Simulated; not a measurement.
# LaVO3: the cost of one run

Computed with an electronic-structure code (DFT PBE, scalar-relativistic, plane waves, PAW, unless a step's input says otherwise).

### 1 The starting structure

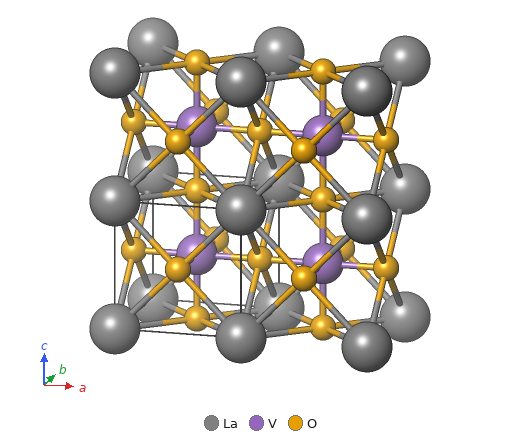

Start, viewed slightly off an axis; lanthanum grey, vanadium purple, oxygen amber. 2×1×2 cells are drawn. Atoms on the faces are drawn again on the opposite ones.

As a file:

```cif
data_structure
_symmetry_space_group_name_H-M 'Pm-3m'
_symmetry_Int_Tables_number 221
_cell_length_a 3.9154
_cell_length_b 3.9154
_cell_length_c 3.9154
_cell_angle_alpha 90.000
_cell_angle_beta 90.000
_cell_angle_gamma 90.000
_cell_volume 60.02
loop_
_atom_site_label
_atom_site_type_symbol
_atom_site_symmetry_multiplicity
_atom_site_Wyckoff_symbol
_atom_site_fract_x
_atom_site_fract_y
_atom_site_fract_z
_atom_site_occupancy
La1 La 1 a 0.00000 0.00000 0.00000 1
V1 V 1 b 0.50000 0.50000 0.50000 1
O1 O 3 c 0.50000 0.50000 0.00000 1
```

An earlier run at PBE left this cell at 12.005 Å³/atom and -0.13 GPa (8×8×8 mesh).

### 2 Ferromagnetic, larger cell

Input file input.yaml:

```yaml
crystal:
  lattice:
    - [0.0, 3.9153740015, 3.9153740015]
    - [3.9153740015, 0.0, 3.9153740015]
    - [3.9153740015, 3.9153740015, 0.0]
  atoms:
    - { symbol: La, position: [0.0, 0.0, 0.0] }
    - { symbol: V, position: [0.25, 0.25, 0.25], spin: 2.0 }
    - { symbol: O, position: [0.0, 0.0, 0.5] }
    - { symbol: O, position: [0.5, 0.0, 0.0] }
    - { symbol: O, position: [0.0, 0.5, 0.0] }
    - { symbol: La, position: [0.5, 0.5, 0.5] }
    - { symbol: V, position: [0.75, 0.75, 0.75], spin: 2.0 }
    - { symbol: O, position: [0.5, 0.5, 1.0] }
    - { symbol: O, position: [1.0, 0.5, 0.5] }
    - { symbol: O, position: [0.5, 1.0, 0.5] }
basis:
  ecutwfc: 420
  ecutrho_ratio: 4
kpoints:
  mp_grid: { grid: [6, 6, 6] }
hamiltonian:
  xc: pbe
scf:
  occupations: { method: gaussian, width: 0.05 }
  lower_state_search: "off"
output:
  forces: true
  stress: true
  eigenvalues: true
  populations: true
magnetization:
  spin_polarized: true
```

Run with:

```console
> dft run input.yaml --threads 4 --pin off --max-ram 10240MiB --backend cpu --events-out ev --progress --plain --runs-dir out
```

Q: Estimate wall time and peak memory on 4 threads of AMD EPYC 9R45 (Zen 5), shared host.

About 4.3 s, with a peak of 0.72 GiB.
